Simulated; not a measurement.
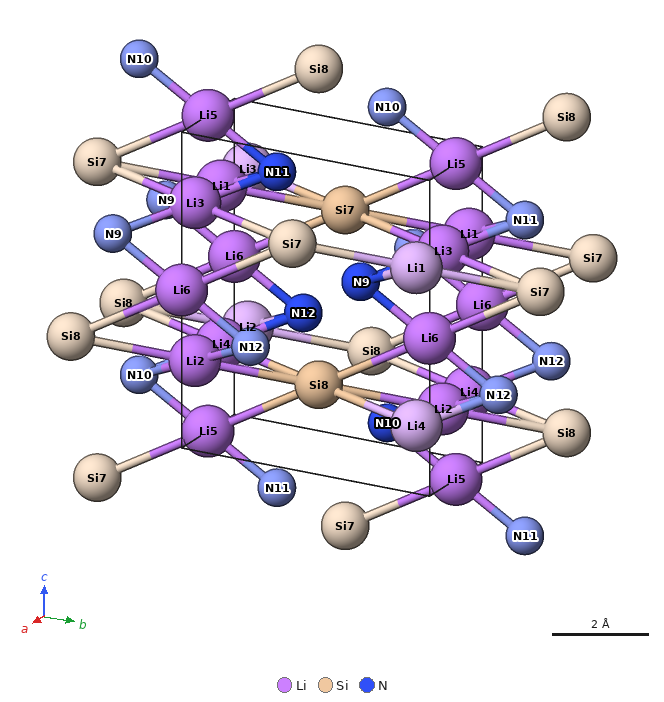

**Figure 1.** The structure (ball-and-stick view of the cell of the calculation, seen slightly off an axis; neighbours outside the cell are drawn fainter; atoms are numbered from 1 in the order of the input). An atom can appear more than once, as a periodic image.

## Run report: Li$_{3}$SiN$_{2}$, single-point calculation

- system: Li$_{3}$SiN$_{2}$ (R-3m, 12 atoms in the cell)
- method: DFT PBE, scalar-relativistic, plane waves, PAW, no spin polarisation

The structure was made by a generator, so it may or may not be a known phase. Figures and captions count atoms from 1; the log counts them from 0 in places.

The program's output
```
Engine: dft, aarch64-unknown-linux-gnu
Pseudopotentials: kind: paw
Pseudopotential: Li, paw, valence charge 3, recommended cutoff 420 eV (normal), Li.paw
Pseudopotential: Si, paw, valence charge 4, recommended cutoff 420 eV (normal), Si.paw
Pseudopotential: N, paw, valence charge 5, recommended cutoff 420 eV (normal), N.paw
Functional definition: PBE
  parameter kappa = 0.804
  parameter beta = 0.06672455060314922
  exchange = pbe_x(kappa = kappa, mu = beta*pi^2/3)
  correlation = pbe_c(beta = beta)
Crystal: 12 atoms, lattice volume = 124.884 Å³
Basis set: ecut = 420 eV, 2433 PW (Γ), exchange–correlation on 54×72×90 points (8 copies of the dense FFT grid, shifted against one another)
Bands: 35, of which v1, the nominal top of the filled ones, is band 23 counted from 1 (22 counted from 0)
Symmetry: 8 space group operations
Space group: R-3m (ITA 166), of the structure as read, at distance tolerance 5.0e-5 Å
k-points: 47 of 144
Non-local potential: Li, projectors of the file, l = 0: 3, l = 1: 2, l = 2: 1
Non-local potential: Si, projectors of the file, l = 0: 2, l = 1: 2, l = 2: 2
Non-local potential: N, projectors of the file, l = 0: 2, l = 1: 2, l = 2: 1
PAW form: soft (Blöchl's): semilocal exchange-correlation on the pseudo side does not see the compensation charge
PAW one-centre angular grid: Li, 110 points (default); XC on 64 Gauss nodes
PAW one-centre angular grid: Si, 110 points (default); XC on 64 Gauss nodes
PAW one-centre angular grid: N, 110 points (default); XC on 64 Gauss nodes
Initial density: superposition of atomic densities (neutral atoms: chi_scale 0, normalization atom), corrected by the library's trained network
Initial wavefunctions: pseudopotential atomic-orbital guess
Functional: x = pbe(κ = 0.804, μ = 0.2195149727645171), c = pbe(β = 0.06672455060314922)
SCF iter   1: F=—  HF=-4025.914972 eV  |F-HF|=—  |Δ(HF+E_count)|=         —  Δρ=5.01e-3  dr2=8.61e-2  ethr=1.77e-3  ⟨swp⟩=7.0  Hψ=7964  notcnv=0  defer=2
preconditioner: auto → Kerker (q_TF=auto, 2.310 Å⁻¹)  [metal: Δε(μ)=0.019 eV  Ē_g=9.426 eV  σ=0.200 eV  W_gap=0.05  n_scr=24 (ndim 8)  ℏωp=19.4 eV  f_vac=0.000  D(μ)=3.01/eV (n_scr^D=24)]
SCF iter   2: F=—  HF=-4025.901556 eV  |F-HF|=—  |Δ(HF+E_count)|=   1.34e-2  Δρ=3.29e-3  dr2=3.67e-2  ethr=1.87e-4  ⟨swp⟩=1.0  Hψ=2021  notcnv=0  defer=3
SCF iter   3: F=—  HF=-4025.891991 eV  |F-HF|=—  |Δ(HF+E_count)|=   9.56e-3  Δρ=6.99e-4  dr2=1.33e-3  ethr=7.99e-5  ⟨swp⟩=2.0  Hψ=1986  notcnv=0  defer=3
SCF iter   4: F=—  HF=-4025.891859 eV  |F-HF|=—  |Δ(HF+E_count)|=   1.32e-4  Δρ=3.41e-4  dr2=3.26e-4  ethr=2.90e-6  ⟨swp⟩=1.7  Hψ=1702  notcnv=0  defer=3
SCF iter   5: F=—  HF=-4025.891847 eV  |F-HF|=—  |Δ(HF+E_count)|=   1.20e-5  Δρ=7.33e-5  dr2=1.19e-5  ethr=7.09e-7  ⟨swp⟩=2.0  Hψ=1992  notcnv=0  defer=3
SCF iter   6: F=—  HF=-4025.891868 eV  |F-HF|=—  |Δ(HF+E_count)|=   2.07e-5  Δρ=2.18e-5  dr2=8.01e-7  ethr=2.58e-8  ⟨swp⟩=2.0  Hψ=2055  notcnv=0  defer=3
SCF iter   7: F=-4025.891868 eV  HF=-4025.891868 eV  |F-HF|=1.29e-9  |Δ(HF+E_count)|=   3.42e-7  Δρ=3.57e-6  dr2=2.89e-8  ethr=2.17e-10  ⟨swp⟩=9.5  Hψ=8108  notcnv=0
SCF 1 converged in 7 iterations: F = -4025.891868 eV  dr2 = 2.89e-8
  greatest PAW one-centre occupation: 1.000 electrons in one spin orbital (limit 2), on the Li atom at site 5 (counted from 0), in its partial waves of l = 0
```

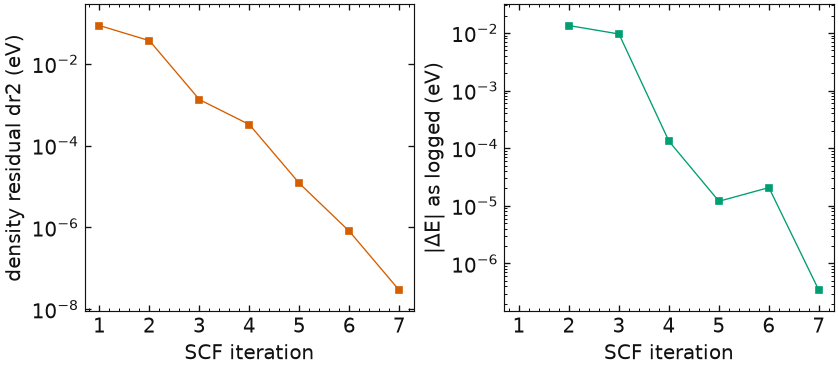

**Figure 2.** Convergence of the self-consistent field: density residual dr2 and size of the energy change against the SCF iteration. The residual falls at every step.

```
SCF converged after 7 iterations
Free energy (F): -4025.891868 eV
Harris-Foulkes:  -4025.891868 eV  (|F-HF|=1.29e-9)
Internal energy: -4025.832725 eV  (E = F + TS)
E sigma→0 (E₀):  -4025.862297 eV
Entropy (-TS):   -0.059143 eV (-4.929 meV/atom)
Fermi energy:    5.707333 eV
--- Per-component energies (eV) ---
  E_band       = -477.541394
  E_kinetic    = 724.301343
  E_local      = -1633.878201  (includes V_loc(G=0)·N_el)
  E_nonlocal   = 34.996711
  E_hartree    = 513.543784
  E_xc         = -412.682650
  E_vxc        = -478.888041  (∫ρ·V_xc dr)
  E_paw        = -1655.673862  (= ΣΔE_a)
  E_vpaw       = -151.162930  (= ΣTr[D̂ρ^β])
  E_aug_tail   = 0.000325  (compensation charges beyond the density's cutoff)
  E_ewald      = -1596.440177
  E_smearing   = -0.059143  (= −TS)
  E_closure    = 0.000000  (closes the sum)
  Σ components = -4025.891868   (vs F -4025.891868, Δ=0.00e0)
--- Forces (eV/Å), atoms counted from 1 ---
  atom   1  Li     0.00000000    -0.00000000     0.00000000
  atom   2  Li     0.00000000    -0.00000000     0.00000000
  atom   3  Li     0.00000000     0.00000000    -0.00000000
  atom   4  Li     0.00000000     0.00000000    -0.00000000
  atom   5  Li     0.00000000     0.00000000    -0.00000000
  atom   6  Li     0.00000000    -0.00000000     0.00000000
  atom   7  Si     0.00000000     0.00000000     0.00000000
  atom   8  Si     0.00000000     0.00000000     0.00000000
  atom   9  N     -0.00000000    -0.03236405     0.06577661
  atom  10  N     -0.00000000    -0.03236405     0.06577661
  atom  11  N      0.00000000     0.03236405    -0.06577661
  atom  12  N      0.00000000     0.03236405    -0.06577661
  max |Σ_I F_I| component: 1.39e-17 eV/Å
--- Stress (GPa, compression-positive) ---
       -0.272275      -0.000000      -0.000000
       -0.000000       0.210529       0.152131
       -0.000000       0.152137       0.013193
  P = ⅓ Tr σ = -0.0162 GPa (-0.162 kbar)
--- Band table (eV; the first three rows and the last of 47) ---
  k-point 0: bands = ["-40.8522", "-40.6377", "-40.4028", "-40.1932", "-40.1912", "-40.1807", "-8.5295", "-7.6323", "-7.1810", "-7.1451", "-1.7294", "0.9204", "1.0837", "2.0882", "2.9986", "3.5917", "3.5919", "3.7788", "3.7793", "3.8746", "3.8884", "3.9030", "4.3591", "4.3631", "6.2920", "6.6435", "8.6473", "8.6491", "9.0054", "9.6977", "11.0627", "11.5383", "11.7300", "13.1019", "13.5206"]
  k-point 1: bands = ["-40.8304", "-40.6879", "-40.3516", "-40.2036", "-40.1929", "-40.1915", "-8.4324", "-7.8266", "-7.1561", "-7.1047", "-1.4052", "0.4237", "1.3016", "2.2151", "2.7704", "3.0151", "3.1051", "3.2445", "3.9450", "3.9986", "4.1236", "4.3589", "4.8332", "5.1956", "6.0093", "6.6140", "7.8238", "8.6740", "8.9720", "10.9184", "11.0047", "11.1000", "11.8166", "13.2988", "13.4195"]
  k-point 2: bands = ["-40.7699", "-40.7699", "-40.2669", "-40.2669", "-40.1922", "-40.1922", "-8.1671", "-8.1671", "-7.1085", "-7.1085", "-0.5677", "-0.5677", "1.9050", "1.9050", "2.5763", "2.5763", "3.0685", "3.0685", "3.9956", "3.9956", "4.3166", "4.3166", "5.7804", "5.7804", "5.9478", "5.9478", "7.8549", "7.8549", "9.8528", "9.8528", "11.7783", "11.7783", "12.0981", "12.0981", "13.6645"]
  k-point 46: bands = ["-40.6304", "-40.6304", "-40.4177", "-40.4177", "-40.1856", "-40.1856", "-7.6713", "-7.5756", "-7.2150", "-7.1047", "-1.7808", "-1.7754", "1.1398", "1.3581", "1.8384", "1.9283", "2.9906", "3.1232", "4.1466", "4.1880", "4.2880", "4.3690", "5.5592", "6.1319", "7.3937", "7.5469", "8.4046", "8.7106", "10.4791", "10.7407", "11.1034", "11.6149", "11.7403", "11.7631", "13.3395"]
```

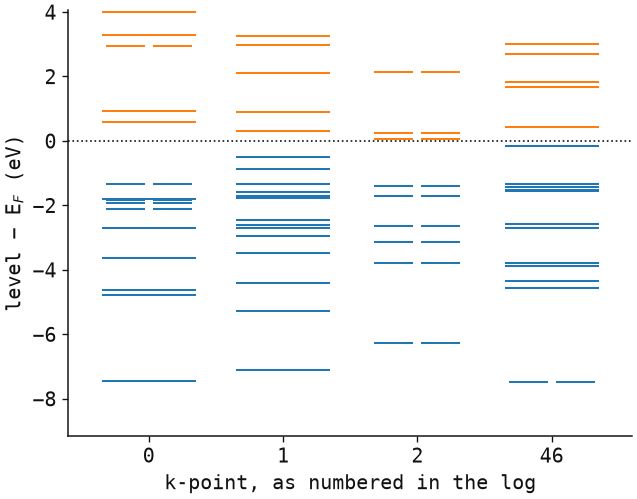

**Figure 3.** Kohn–Sham levels near the Fermi level (dotted) at the few k-points that the log prints; levels within 0.02 eV of each other stand side by side. The system is metallic on the full mesh.

This output came from the following input.

The input
```yaml
crystal:
  lattice:
    - [3.8696173642, 0.0, 0.0]
    - [-1.9348086821, -1.1170623134, -4.8151513471]
    - [0.0, 6.7023738806, 0.0]
  atoms:
    - { symbol: Li, position: [0.25, 0.0, 0.75] }
    - { symbol: Li, position: [0.75, 0.0, 0.25] }
    - { symbol: Li, position: [0.75, 0.0, 0.75] }
    - { symbol: Li, position: [0.25, 0.0, 0.25] }
    - { symbol: Li, position: [0.5, 0.0, 0.0] }
    - { symbol: Li, position: [0.0, 0.0, 0.5] }
    - { symbol: Si, position: [0.25, 0.5, 0.75] }
    - { symbol: Si, position: [0.75, 0.5, 0.25] }
    - { symbol: "N", position: [0.8446145154, 0.6892290309, 0.6148715051] }
    - { symbol: "N", position: [0.3446145154, 0.6892290309, 0.1148715051] }
    - { symbol: "N", position: [0.6553854846, 0.3107709691, 0.8851284949] }
    - { symbol: "N", position: [0.1553854846, 0.3107709691, 0.3851284949] }
basis:
  ecutwfc: 420
kpoints:
  mp_grid: { grid: [6, 6, 4] }
hamiltonian:
  xc: pbe
scf:
  occupations: { method: gaussian, width: 0.2 }
  lower_state_search: "off"
output:
  forces: true
  stress: true
  eigenvalues: true
```

Launched with:
```bash
dft run input.yaml --threads 1 --pin off --max-ram 2560MiB --backend cpu --events-out ev --progress --plain --runs-dir out
```

Results in brief

| quantity | value |
| --- | --- |
| outcome | converged |
| space group (tolerance 0.01 Å) | R-3m (166) |
| electrons treated | 46 |
| free energy | −4025.8919 eV |
| Fermi energy | 5.707 eV |
| gap on the k-point mesh | none (metallic) |
| pressure | −0.02 GPa |
| largest force (length of the vector) | 0.073 eV/Å |
| hardware | 1 thread of Arm Neoverse V1, 24 GiB of memory available, shared host |
| wall time | 12 s |
| peak memory | 0.44 GiB |
